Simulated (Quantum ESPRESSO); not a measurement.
# MnAu₂: fixed-moment calculation

MnAu₂, tetragonal, space group I4/mmm (No. 139), with a = 3.388 Å and c = 8.755 Å. The total spin moment was held at a series of values (the cell holds 3 atoms), computed with PBEsol in Quantum ESPRESSO (a plane-wave cutoff of 544 eV and 12 × 12 × 12 k-points). The second plot shows the slope dE/dM, which is the magnetic field needed to hold each moment (1 meV/μB is 17.3 T). Energies count from the state without a moment.

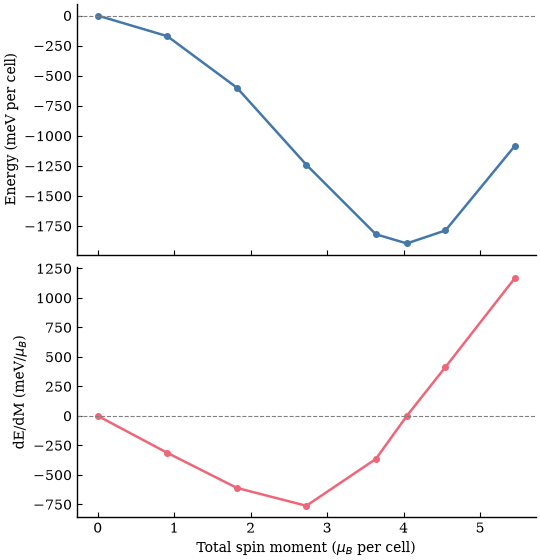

The curve falls from the start: without spin the crystal is unstable towards a moment, as by Stoner's criterion. A run with a free moment settles at 4.04 μB per cell, where the slope vanishes. The lowest point of the curve is 1890 meV below the state without spin. Holding 5.46 μB would take about 20000 T, far more than any laboratory magnet gives. Only uniform moments are compared here; antiferromagnetic orders would need separate runs. The cell is a computed one from the Materials Project, not a measured one.

Wall times in the study that this comes from, which may hold more runs than are used here (Quantum ESPRESSO's pw.x, SCF, PBEsol, spin-polarised, MnAu2, 3 atoms, k-mesh 12×12×12, cutoff 544.2 eV): 8 runs, 3.1 to 7.7 min each, on 2 MPI ranks of Arm Neoverse V2, shared host.

[This study's Quantum ESPRESSO runs used version 7.5.]
